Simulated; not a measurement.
# Run report: LiMg₂, single-point calculation

The run: single-point calculation of LiMg₂ (P6₃/mmc, 6 atoms in the cell). Method and program: DFT PBE, scalar-relativistic, plane waves, PAW, no spin polarisation.

The structure derives from a Materials Project entry. Figures and captions count atoms from 1; the log counts them from 0 in places.

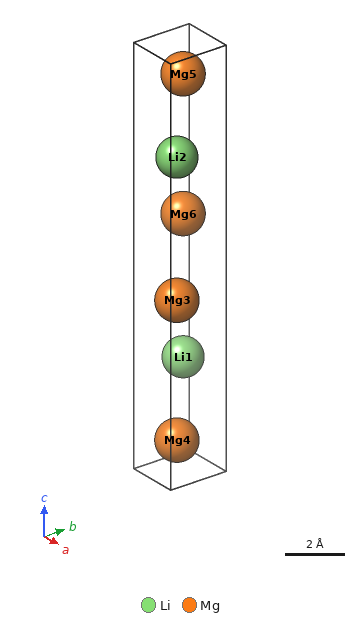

*The input geometry (spheres-only view of the cell of the calculation, seen slightly off an axis; atoms are numbered from 1 in the order of the input).*

### Input file
```yaml
crystal:
  lattice:
    - [3.1590937709, 0.0, 0.0]
    - [-1.5795468855, 2.7358554586, 0.0]
    - [0.0, 0.0, 14.97079137]
  atoms:
    - { symbol: Li, position: [0.33333333, 0.66666667, 0.25] }
    - { symbol: Li, position: [0.66666667, 0.33333333, 0.75] }
    - { symbol: Mg, position: [0.66666667, 0.33333333, 0.41403013] }
    - { symbol: Mg, position: [0.66666667, 0.33333333, 0.08596987] }
    - { symbol: Mg, position: [0.33333333, 0.66666667, 0.91403013] }
    - { symbol: Mg, position: [0.33333333, 0.66666667, 0.58596987] }
basis:
  ecutwfc: 420
kpoints:
  mp_grid: { grid: [6, 6, 2] }
hamiltonian:
  xc: pbe
scf:
  occupations: { method: gaussian, width: 0.1 }
output:
  forces: true
  stress: true
  eigenvalues: true
```

Machine: 2 threads of AMD EPYC (Zen 3), 16 GiB of memory available, shared host.

Launch command:
```bash
dft run input.yaml --threads 2 --pin off --max-ram 5120MiB --backend cpu --events-out ev --progress --plain --runs-dir out
```

### Output
```
Engine: dft, x86_64-unknown-linux-gnu
Pseudopotentials: kind: paw
Pseudopotential: Li, paw, valence charge 3, recommended cutoff 420 eV (normal), Li.paw
Pseudopotential: Mg, paw, valence charge 10, recommended cutoff 420 eV (normal), Mg.paw
Functional definition: PBE
  parameter kappa = 0.804
  parameter beta = 0.06672455060314922
  exchange = pbe_x(kappa = kappa, mu = beta*pi^2/3)
  correlation = pbe_c(beta = beta)
Crystal: 6 atoms, lattice volume = 129.390 Å³
Basis set: ecut = 420 eV, 2511 PW (Γ), exchange–correlation on 48×48×216 points (8 copies of the dense FFT grid, shifted against one another)
Bands: 29, of which v1, the nominal top of the filled ones, is band 23 counted from 1 (22 counted from 0)
Symmetry: 24 space group operations
Space group: P63/mmc (ITA 194), of the structure as read, at distance tolerance 5.1e-5 Å
k-points: 14 of 72
Non-local potential: Li, projectors of the file, l = 0: 3, l = 1: 2, l = 2: 1
Non-local potential: Mg, projectors of the file, l = 0: 3, l = 1: 2, l = 2: 1
PAW form: soft (Blöchl's): semilocal exchange-correlation on the pseudo side does not see the compensation charge
PAW one-centre angular grid: Li, 110 points (default); XC on 64 Gauss nodes
PAW one-centre angular grid: Mg, 110 points (default); XC on 64 Gauss nodes
Initial density: superposition of atomic densities (neutral atoms: chi_scale 0, normalization atom), corrected by the library's trained network
Initial wavefunctions: pseudopotential atomic-orbital guess
Functional: x = pbe(κ = 0.804, μ = 0.2195149727645171), c = pbe(β = 0.06672455060314922)
SCF iter   1: F=—  HF=-8104.690124 eV  |F-HF|=—  |Δ(HF+E_count)|=         —  Δρ=1.54e-3  dr2=3.08e-2  ethr=1.77e-3  ⟨swp⟩=7.2  Hψ=2008  notcnv=0  defer=3
preconditioner: auto → Kerker (q_TF=auto, 2.296 Å⁻¹)  [metal: Δε(μ)=0.082 eV  Ē_g=5.131 eV  σ=0.100 eV  W_gap=0.43  n_scr=10 (ndim 8)  ℏωp=10.3 eV  f_vac=0.000  D(μ)=3.23/eV (n_scr^D=10)]
SCF iter   2: F=—  HF=-8104.687022 eV  |F-HF|=—  |Δ(HF+E_count)|=   3.10e-3  Δρ=1.05e-3  dr2=1.43e-2  ethr=6.69e-5  ⟨swp⟩=1.0  Hψ=518  notcnv=0  defer=3
SCF iter   3: F=—  HF=-8104.684651 eV  |F-HF|=—  |Δ(HF+E_count)|=   2.37e-3  Δρ=1.88e-4  dr2=8.49e-5  ethr=3.12e-5  ⟨swp⟩=1.8  Hψ=429  notcnv=0  defer=3
SCF iter   4: F=—  HF=-8104.684650 eV  |F-HF|=—  |Δ(HF+E_count)|=   1.40e-6  Δρ=8.59e-5  dr2=9.32e-6  ethr=1.84e-7  ⟨swp⟩=2.0  Hψ=695  notcnv=0  defer=3
SCF iter   5: F=—  HF=-8104.684645 eV  |F-HF|=—  |Δ(HF+E_count)|=   4.99e-6  Δρ=2.27e-5  dr2=9.96e-7  ethr=2.03e-8  ⟨swp⟩=2.0  Hψ=663  notcnv=0  defer=3
SCF iter   6: F=-8104.684645 eV  HF=-8104.684645 eV  |F-HF|=1.04e-8  |Δ(HF+E_count)|=   2.53e-7  Δρ=3.13e-6  dr2=2.88e-8  ethr=2.17e-10  ⟨swp⟩=8.2  Hψ=2222  notcnv=0
SCF 1 converged in 6 iterations: F = -8104.684645 eV  dr2 = 2.88e-8
  greatest PAW one-centre occupation: 1.000 electrons in one spin orbital (limit 2), on the Mg atom at site 5 (counted from 0), in its partial waves of l = 0
SCF converged after 6 iterations
Free energy (F): -8104.684645 eV
Harris-Foulkes:  -8104.684645 eV  (|F-HF|=1.04e-8)
Internal energy: -8104.665633 eV  (E = F + TS)
E sigma→0 (E₀):  -8104.675139 eV
Entropy (-TS):   -0.019012 eV (-3.169 meV/atom)
Fermi energy:    4.345437 eV
--- Per-component energies (eV) ---
  E_band       = -1643.234751
  E_kinetic    = 342.217266
  E_local      = -7389.589639  (includes V_loc(G=0)·N_el)
  E_nonlocal   = 316.319265
  E_hartree    = 2699.387909
  E_xc         = -134.102005
  E_vxc        = -172.952381  (∫ρ·V_xc dr)
  E_paw        = -1211.926319  (= ΣΔE_a)
  E_vpaw       = -137.998673  (= ΣTr[D̂ρ^β])
  E_aug_tail   = 0.000023  (compensation charges beyond the density's cutoff)
  E_ewald      = -2726.972131
  E_smearing   = -0.019012  (= −TS)
  E_closure    = 0.000000  (closes the sum)
  Σ components = -8104.684645   (vs F -8104.684645, Δ=0.00e0)
--- Forces (eV/Å), atoms counted from 1 ---
  atom   1  Li    -0.00000000     0.00000000     0.00000000
  atom   2  Li     0.00000000    -0.00000000     0.00000000
  atom   3  Mg     0.00000000    -0.00000000    -0.24017908
  atom   4  Mg     0.00000000    -0.00000000     0.24017908
  atom   5  Mg    -0.00000000     0.00000000    -0.24017908
  atom   6  Mg    -0.00000000     0.00000000     0.24017908
  max |Σ_I F_I| component: 2.78e-17 eV/Å
--- Stress (GPa, compression-positive) ---
       -0.776535       0.000000       0.000000
        0.000000      -0.776535       0.000000
        0.000000       0.000000       2.437728
  P = ⅓ Tr σ = 0.2949 GPa (2.949 kbar)
--- Band table (eV; the first three rows and the last of 14) ---
  k-point 0: bands = ["-71.6255", "-71.6255", "-71.6238", "-71.6238", "-41.9982", "-41.9982", "-38.3897", "-38.3897", "-38.3715", "-38.3715", "-38.3644", "-38.3644", "-38.3644", "-38.3644", "-38.3617", "-38.3617", "-38.3617", "-38.3617", "-2.1100", "-1.9781", "-0.4068", "0.2917", "1.7065", "3.3477", "4.9483", "7.8669", "8.9351", "13.0058", "14.4065"]
  k-point 1: bands = ["-71.6255", "-71.6255", "-71.6238", "-71.6238", "-41.9982", "-41.9982", "-38.3897", "-38.3897", "-38.3715", "-38.3715", "-38.3644", "-38.3644", "-38.3644", "-38.3644", "-38.3617", "-38.3617", "-38.3617", "-38.3617", "-2.0494", "-2.0494", "-0.1150", "-0.1150", "2.4356", "2.4356", "6.2064", "6.2064", "10.9090", "10.9090", "15.5189"]
  k-point 2: bands = ["-71.6249", "-71.6249", "-71.6234", "-71.6234", "-41.9961", "-41.9961", "-38.3881", "-38.3881", "-38.3739", "-38.3739", "-38.3690", "-38.3690", "-38.3681", "-38.3681", "-38.3663", "-38.3663", "-38.3632", "-38.3632", "-1.5606", "-1.4207", "0.1030", "0.8428", "2.1538", "3.8659", "5.3432", "8.3486", "9.1958", "11.1173", "11.2711"]
  k-point 13: bands = ["-71.6222", "-71.6222", "-71.6222", "-71.6222", "-41.9888", "-41.9888", "-38.3853", "-38.3853", "-38.3853", "-38.3853", "-38.3847", "-38.3847", "-38.3794", "-38.3794", "-38.3737", "-38.3737", "-38.3737", "-38.3737", "4.2147", "4.2147", "4.2897", "4.2897", "4.3919", "4.3919", "5.4150", "5.4150", "5.7239", "5.7239", "7.2053"]
```

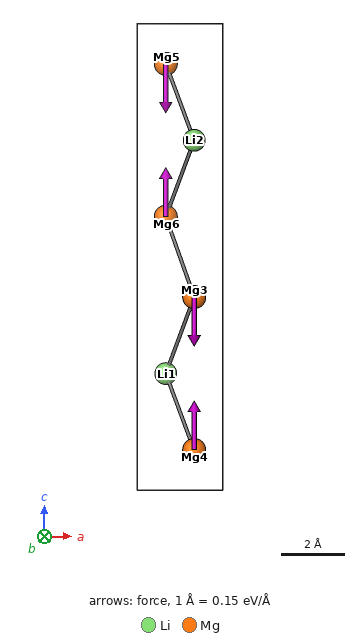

*Forces on the atoms as pink arrows (ball-and-stick view of the cell of the calculation, along the b axis; atoms are numbered from 1 in the order of the input).*

The largest act on all 4 Mg atoms (0.24 eV/Å). The geometry is not a stationary point of this energy.

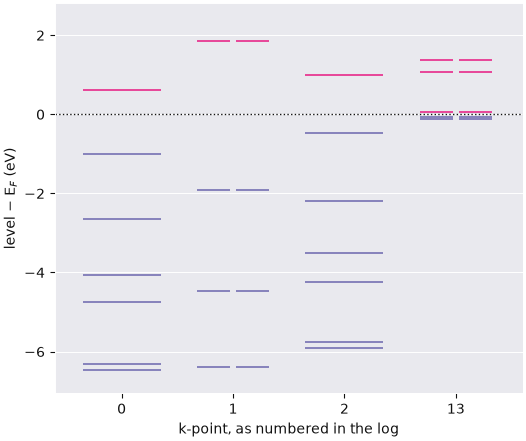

*Kohn–Sham levels near the Fermi level (dotted) at the few k-points that the log prints; levels within 0.02 eV of each other stand side by side.*

The system is metallic on the full mesh.

### Results in brief

- outcome: converged
- space group (tolerance 0.01 Å): P6₃/mmc (194)
- electrons treated: 46
- free energy: −8104.6846 eV
- Fermi energy: 4.345 eV
- gap on the k-point mesh: none (metallic)
- pressure: 0.29 GPa
- largest force (length of the vector): 0.240 eV/Å
- wall time: 1.3 s (CPU time 2.4 s)
- peak memory: 0.45 GiB
